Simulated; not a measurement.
# How phonons limit the conductivity of SrBi₃

SrBi₃ in the cubic space group Pm3̄m, a = 4.984 Å. Computed with PBEsol: phonons by linear response on 3 × 3 × 3 wavevectors and couplings interpolated to a 16 × 16 × 16 mesh, at the computed lattice constants.

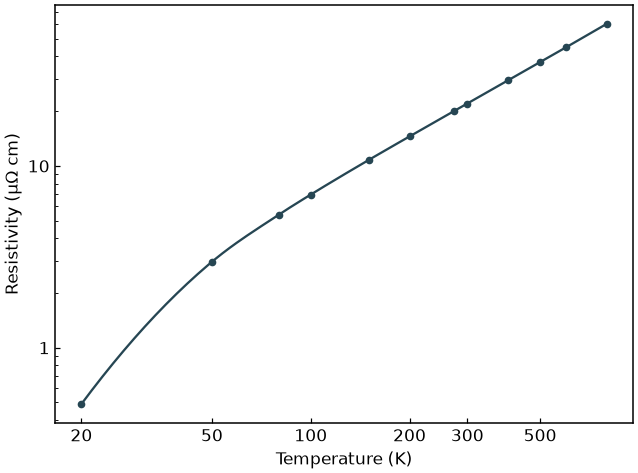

At 300 K scattering by phonons gives 22.0 μΩ cm. Above room temperature the resistivity rises as T to the power 1.03, in proportion to T, as the number of phonons does. Between the two finest meshes of electron states the value at 300 K still changes by 8 %. Impurities, defects and surfaces, which add to the resistivity of a real sample, are left out.

Spin–orbit coupling is left out; with Bi in the crystal it can change these values noticeably.

The run (DFPT phonons and electron-phonon coupling, PBEsol, SrBi3, 4 atoms, k-mesh 12×12×12, cutoff 420 eV, q-mesh 3×3×3, dense mesh 16×16×16) took 59 s on 1 × NVIDIA GB200 (shared by up to 2 runs) with 16 threads of Arm Neoverse V2, shared host.
